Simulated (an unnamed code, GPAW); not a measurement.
**Second-order optical response of InTe (model structure)**

How strongly does InTe (model structure) double the frequency of light? The cell was made here by substitution or stacking, whether or not such a phase is known. The cell is first relaxed with the unnamed code.

Main program and level: GPAW 26.7.0; DFT, revPBE, plane-wave PAW (GPAW data sets), scalar-relativistic, independent-particle second-harmonic generation.

### Step 1. The starting structure

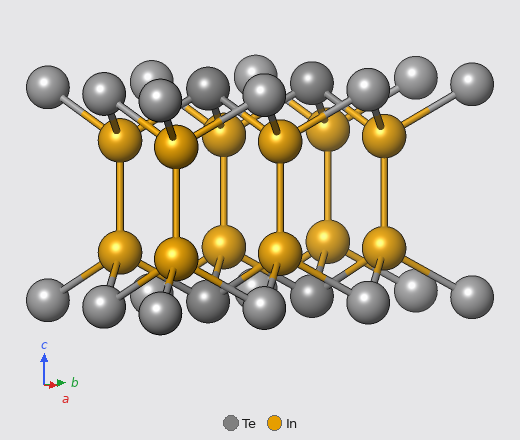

Start, viewed from the side, with the c axis up; tellurium grey, indium orange. 1×2×1 cells are drawn. Some periodic images of atoms are drawn too.

The cell holds 4 atoms: 2 Te and 2 In. Its edges and angles: a = 4.298 Å, b = 4.298 Å, c = 35.071 Å, α = 90.0°, β = 90.0°, γ = 120.0°. All Se replaced by Te in a single layer of InSe. Vacuum lies along c. The height across the vacuum is the one that the program set for its solve, not the one typed.

### Step 2. Relaxation

Spectra hang on bond lengths, so the cell is first brought to its minimum.

This step: DFT, revPBE, plane-wave PAW, default files, scalar-relativistic, relaxation (unnamed code).

File input.yaml:

```yaml
crystal:
  lattice:
    - [4.2975840272, 2.9e-09, 0.0]
    - [-2.1487920161, 3.721816941, 0.0]
    - [0.0, 0.0, 21.30730456]
  atoms:
    - { symbol: Te, position: [0.3333333333, 0.6666666667, 0.63224258] }
    - { symbol: Te, position: [0.3333333333, 0.6666666667, 0.36775742] }
    - { symbol: In, position: [0.0, 0.0, 0.56962125] }
    - { symbol: In, position: [0.0, 0.0, 0.43037875] }
  periodic: [true, true, false]
kpoints:
  mp_grid: { grid: [6, 6, 1] }
scf:
  occupations: { method: fermi_dirac, width: 0.05 }
hamiltonian:
  xc: revpbe
output:
  forces: true
  stress: true
relax:
  f_tol: 0.02
  max_steps: 50
  cell: {}
```

Started as:

```console
$ dft run input.yaml --threads 1 --pin off --max-ram 4096MiB --backend cpu --events-out ev --progress --plain --runs-dir out
```

Numbers of over 12 decimals in the logs are rounded to 6 here.

What it wrote:

```text
[...]
cell:  # Å, volume = 598.8365 Å³
    - [4.440329, 2.989479829642514e-9, 0]
    - [-2.220165, 3.845438, 0]
    - [0, 0, 35.070932]
  atoms:
    - { symbol: Te, position: [0.333333, 0.666667, 0.383648] }
    - { symbol: Te, position: [0.333333, 0.666667, 0.223901] }
    - { symbol: In, position: [-1.6439810432168793e-17, 1.8503717076202506e-17, 0.344423] }
    - { symbol: In, position: [-1.5941694448423367e-17, 1.8503717075815265e-17, 0.263125] }
[key lines of the parts left out:]
SCF converged after 8 iterations
Free energy (F): -25181.790407 eV
Fermi energy:    -4.674355 eV
P = ½ c Tr σ = 0.0151 N/m
```

Elapsed: 58 s, on 1 thread of Arm Neoverse V2, shared host; peak memory 0.62 GiB.

With the open boundary the program solves in a cell lengthened to 35.1 Å along the normal; volumes below are of that cell.

Step by step:

| step | energy less that of the first step (eV) | largest force component (eV/Å) | volume (Å³) |
| --- | --- | --- | --- |
| 1 | 0.0000 | 1.0829 | 560.95 |
| 2 | 0.1284 | 2.2593 | 581.71 |
| 3 | -0.1519 | 0.0632 | 585.32 |
| 4 | -0.1597 | 0.0490 | 594.97 |
| 5 | -0.1605 | 0.0036 | 598.84 |
| 6* | -0.1622 | 0.0038 | 598.84 |

Relaxation steps marked * repeat the geometry before them on a plane-wave basis chosen anew for their cell, so energy and pressure can jump there. Relaxation step 2 was tried and not accepted.

The run keeps the 12 symmetry operations that it works with, so distortions that break them were not tested.

| cell as run | before | after | change |
| --- | --- | --- | --- |
| a (Å) | 4.298 | 4.440 | +3.3 % |
| b (Å) | 4.298 | 4.440 | +3.3 % |

The atoms that moved most (Å, along periodic axes as changes of fractional coordinates times the final cell, across vacuum about the mean position):

| atom | dx | dy | dz | length |
| --- | --- | --- | --- | --- |
| In3 | 0.000 | 0.000 | -0.058 | 0.058 |
| In4 | 0.000 | 0.000 | 0.058 | 0.058 |
| Te2 | 0.000 | 0.000 | 0.016 | 0.016 |
| Te1 | 0.000 | 0.000 | -0.016 | 0.016 |

The relaxed structure:

```cif
data_structure
_symmetry_space_group_name_H-M 'P 1'
_symmetry_Int_Tables_number 1
_cell_length_a 4.4403
_cell_length_b 4.4403
_cell_length_c 35.0709
_cell_angle_alpha 90.000
_cell_angle_beta 90.000
_cell_angle_gamma 120.000
_cell_volume 598.84
loop_
_atom_site_label
_atom_site_type_symbol
_atom_site_fract_x
_atom_site_fract_y
_atom_site_fract_z
_atom_site_occupancy
Te1 Te 0.33333 0.66667 0.38365 1
Te2 Te 0.33333 0.66667 0.22390 1
In3 In 0.00000 0.00000 0.34442 1
In4 In 0.00000 0.00000 0.26313 1
```

The relaxation ends with a largest force component of 0.0038 eV/Å.

### Step 3. Ground state

First the ground state: is it a metal or has it a gap?

This step: DFT, revPBE, plane-wave PAW (GPAW data sets), scalar-relativistic, ground state (GPAW 26.7.0).

The cell differs from the one that the last finished run ended in (c 35.071 → 21.307 Å).

File gs.py:

```python
from ase import Atoms
from ase.dft.bandgap import bandgap
from gpaw import GPAW, PW, FermiDirac

atoms = Atoms(['Te', 'Te', 'In', 'In'],
              cell=[[4.440329110898, 0.000000002972, 0.000000000000],
                    [-2.220164558023, 3.845437809715, 0.000000000000],
                    [0.000000000000, 0.000000000000, 21.307304560000]],
              scaled_positions=[[0.333333333333, 0.666666666667, 0.631468843000],
                                [0.333333333333, 0.666666666667, 0.368531157000],
                                [1.000000000000, 0.000000000000, 0.566906453000],
                                [1.000000000000, 0.000000000000, 0.433093547000]],
              pbc=[True, True, False])
atoms.calc = GPAW(mode=PW(450), xc='revPBE', kpts={'size': (6, 6, 1), 'gamma': True},
                  occupations=FermiDirac(0.05), maxiter=150, txt='gs.txt')
print('energy (eV)', atoms.get_potential_energy())
print('Fermi level (eV)', atoms.calc.get_fermi_level())
print('valence electrons', atoms.calc.get_number_of_electrons())
print('gap (eV)', bandgap(atoms.calc, output=None)[0])
print('direct gap (eV)', bandgap(atoms.calc, direct=True, output=None)[0])
atoms.calc.write('gs.gpw')
```

Started as:

```console
$ OMP_NUM_THREADS=1 python gs.py
```

What it wrote:

```text
__  _  _
 | _ |_)|_||  |
 |__||  | ||/\| - 26.7.0

Versions:
  Python: 3.12.14
  ASE:    3.29.0
  Numpy:  2.5.5
  Scipy:  1.18.1
  Libxc:  7.0.0

Input parameters:
  mode=PW(ecut=450.000000),
  kpts=MonkhorstPack(size=(6, 6, 1), gamma=True),
  maxiter=150,
  occupations=Occupations(name='fermi-dirac', width=0.05, fixmagmom=False),
  xc=XC(name='revPBE')

Diagonalizing LCAO Hamiltonian
Converting LCAO to pw mode

[...]
|         24 |         3.107 |     0.000 |
|         25 |         3.171 |     0.000 |

Gap: 1.237 eV
Transition (v -> c):
  (s=0, k=1, n=18, [0.17, 0.00, 0.00]) -> (s=0, k=0, n=19, [0.00, 0.00, 0.00])
Direct/indirect transitions are different
Direct gap: 1.252 eV
Transition at: (s=0, k=0, n=18, [0.00, 0.00, 0.00])
vacuum-level: 3.646  # V

--- standard output ---
energy (eV) -12.237595
Fermi level (eV) -1.044014
valence electrons 38.0
gap (eV) 1.237348
direct gap (eV) 1.251619
[key lines of the parts left out:]
Converged in 11 steps
Free energy:     -12.237595
dipole moment: (-18.212978, -23.902143, -0.000605)  # |e|*Ang
```

This step gave:

```
energy                 : -12.24 eV
Fermi energy           : -1.044 eV
gap on the k-mesh      : 1.237 eV
direct gap on the mesh : 1.252 eV
electrons              : 38
```

There is a gap, 1.24 eV on this mesh (points off the mesh can give less).

### Step 4. Momentum matrix elements

Second-order sums need momentum matrix elements between all pairs of bands on a mesh that isn't folded by the point group.

This step: DFT, revPBE, plane-wave PAW (GPAW data sets), scalar-relativistic, bands at fixed density, momentum matrix elements (GPAW 26.7.0).

File nlo.py:

```python
from ase.dft.bandgap import bandgap
from gpaw import GPAW, FermiDirac
from gpaw.nlopt.matrixel import make_nlodata

calc = GPAW('gs.gpw').fixed_density(kpts={'size': (14, 14, 1), 'gamma': True}, nbands=41, convergence={'bands': 35},
                                    occupations=FermiDirac(0.001), symmetry={'point_group': False, 'time_reversal': True}, txt='nlo.txt')
print('gap (eV)', bandgap(calc, output=None)[0])
print('direct gap (eV)', bandgap(calc, direct=True, output=None)[0])
print('top band over the Fermi level (eV)', min(calc.get_eigenvalues(kpt=k)[34] for k in range(len(calc.get_ibz_k_points()))) - calc.get_fermi_level())
calc.write('nlo.gpw', mode='all')
make_nlodata('nlo.gpw', ni=0, nf=35).write('mml.npz')
```

Started as:

```console
$ OMP_NUM_THREADS=1 python nlo.py
```

What it wrote:

```text
Diagonalizing LCAO Hamiltonian
Converting LCAO to pw mode
convergence criteria:
- Maximum integral of absolute [eigenst]ate change: 4e-08 eV^2 / valence electron
maximum number of iterations: 150

SCF iterations
|iter     |      energy | eigst |  dens |
|iter:   1||             | +2.55 |       |
|iter:   2||             | +1.11 |       |
|iter:   3||             | +0.42 |       |
[...]
|iter:  12||             | -6.48 |       |
|iter:  13||             | -7.16 |       |
|iter:  14||             | -7.66c|       |
SCF steps: 14
  __  _  _
 | _ |_)|_||  |
[...]
Python: 3.12.14
  ASE:    3.29.0
  Numpy:  2.5.5
  Scipy:  1.18.1
  Libxc:  7.0.0

Input parameters:
  mode=PW(ecut=450.000000),
  convergence={'bands': 35},
  gpts=array([ 24,  24, 105]),
  kpts=MonkhorstPack(size=(14, 14, 1), gamma=True),
  maxiter=150,
  nbands=41,
  occupations=Occupations(name='fermi-dirac', width=0.001, fixmagmom=False),
  parallel={},
  symmetry=Symmetry(point_group=False),
  xc=XC(name='revPBE')

--- standard output ---
gap (eV) 1.203500
direct gap (eV) 1.251619
top band over the Fermi level (eV) 7.680793
Calculating momentum matrix elements for spin channel 0.
```

### Step 5. Second-harmonic generation

χ(2) couples two photons to one and vanishes in a crystal with a centre of inversion.

This step: DFT, revPBE, plane-wave PAW (GPAW data sets), scalar-relativistic, independent-particle second-harmonic generation (GPAW 26.7.0).

File shg.py:

```python
import numpy as np
from gpaw.mpi import world
from gpaw.nlopt.basic import NLOData
from gpaw.nlopt.shg import get_shg

nlodata = NLOData.load('mml.npz', comm=world)
w = np.linspace(0.05, 6, 121)
for pol in ['xxy']:
    x = get_shg(nlodata, freqs=w, eta=0.05, pol=pol, eshift=1.0, gauge='lg', out_name=f'shg_{pol}.npy')
    np.savetxt(f'shg_{pol}.txt', np.c_[w, x[1].real * 1e12, x[1].imag * 1e12], fmt='%.5g', header='eV, Re and Im chi(2) in pm/V')
```

Started as:

```console
$ OMP_NUM_THREADS=1 python shg.py
```

What it wrote:

```text

--- standard output ---
Calculating SHG spectrum (in 1 cores).
Calculation in the lg gauge for element xxy.
```

Read-outs, printed or worked out from the files:

| Item | Value |
| --- | --- |
| largest chi(2) component at low energy | 95.04 nm pm/V |
| largest chi(2) at a resonance | 1177 nm pm/V |

Table of |χ(2)(−2ω;ω,ω)|, xxy by pump photon energy:

| pump photon energy (eV) | \|χ(2)(−2ω;ω,ω)\|, xxy (nm pm/V) |
| --- | --- |
| 0.25 | 97.7 |
| 0.50 | 107 |
| 0.75 | 126 |
| 1.00 | 167 |
| 1.25 | 304 |
| 1.50 | 374 |
| 1.75 | 358 |
| 2.00 | 498 |
| 2.25 | 796 |
| 2.50 | 740 |
| 2.75 | 604 |
| 3.00 | 789 |
| 3.25 | 208 |
| 3.50 | 233 |
| 3.75 | 208 |
| 4.00 | 230 |
| 4.25 | 169 |
| 4.50 | 193 |
| 4.75 | 137 |
| 5.00 | 66.2 |
| 5.25 | 39.3 |
| 5.50 | 52.7 |
| 5.75 | 18.1 |
| 6.00 | 34.3 |

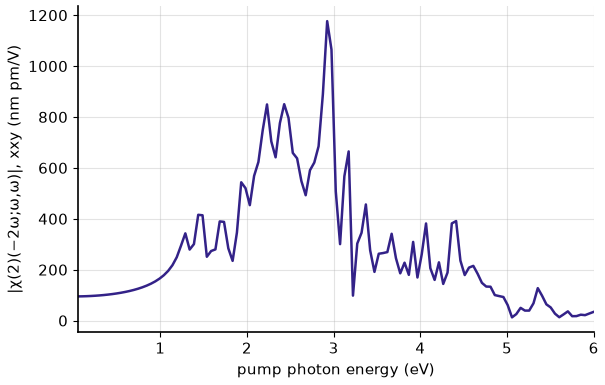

|χ(2)(−2ω;ω,ω)|, xxy, plotted against pump photon energy.

### Step 6. Shift current

The shift current is the intrinsic part of the bulk photovoltaic effect.

This step: DFT, revPBE, plane-wave PAW (GPAW data sets), scalar-relativistic, independent-particle shift current (GPAW 26.7.0).

File shift.py:

```python
import numpy as np
from ase.units import Ha
from gpaw.mpi import world
from gpaw.nlopt.basic import NLOData
from gpaw.nlopt.shift import get_shift

nlodata = NLOData.load('mml.npz', comm=world)
w = np.linspace(0.0, 8, 121)
for pol in ['xxy']:
    x = get_shift(nlodata, freqs=w, eta=0.1, pol=pol, eshift=1.0 / Ha, Etol=0.01, out_name=f'shift_{pol}.npy')
    np.savetxt(f'shift_{pol}.txt', np.c_[w, x[1].real * 1e6], fmt='%.5g', header='eV, sigma in uA/V^2')
```

Started as:

```console
$ OMP_NUM_THREADS=1 python shift.py
```

What it wrote:

```text

--- standard output ---
Calculating shift current (in 1 cores).
Calculation for element xxy.
```

Read-outs, printed or worked out from the files:

| Quantity | Value |
| --- | --- |
| largest shift conductivity in size | 93.28 nm uA/V² |

The shift-current conductivity, xxy by photon energy:

| photon energy (eV) | shift-current conductivity, xxy (nm uA/V²) |
| --- | --- |
| 0 | 0 |
| 1 | 0.171 |
| 2 | 0.677 |
| 3 | 18.5 |
| 4 | 7.54 |
| 5 | 32.7 |
| 6 | 29.8 |
| 7 | 9.13 |
| 8 | 4.80 |

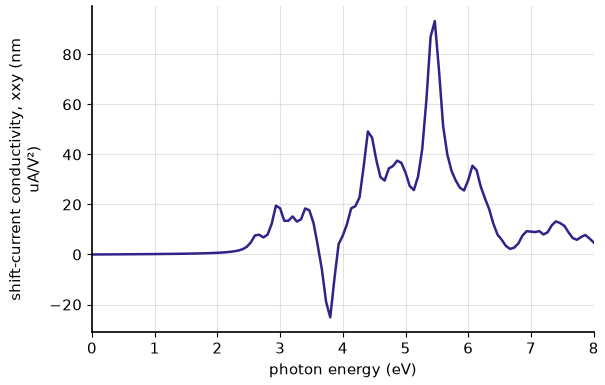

Shift-current conductivity, xxy, plotted against photon energy.

### Step 7. What came out

```yaml
largest_chi_2_component_at_low_energy_second_harmonic_generation_xxy_scissors_1_ev: 95.0 nm pm/V
largest_shift_conductivity_in_size_shift_current_scissors_1_ev: 93.3 nm uA/V²
```

The largest component at low energy is 95.0 nm pm/V with a scissors shift of 1 eV; the highest resonance of the components run reaches 1177 nm pm/V on the program's fine grid, a height that hangs on mesh and broadening. Heights and fine structure depend on the k-mesh and the broadening typed. These are independent-particle sums without local fields or excitons; the scissors shift is typed, and χ(2) falls as the gap grows. The scripts print values over the cell's volume; the tables give them times the cell height, 2.13 nm. Spin-orbit coupling is left out although heavy atoms are present. Besides steps told in other documents, this task had 1 step that the program refused or didn't finish; those not told in a step above aren't shown.

[Machine, clock and banner lines and Python warnings are left out of the logs.]

[Logs are printed without paths, hosts, clocks, repeated set-up lines and the standing remarks that a program may print on its own settings, such as how far it seeks lower states.]

[Hosts, paths, dates, database ids (printed as entryN), source tags and the programs' standing remarks are cut or masked in the printed files.]
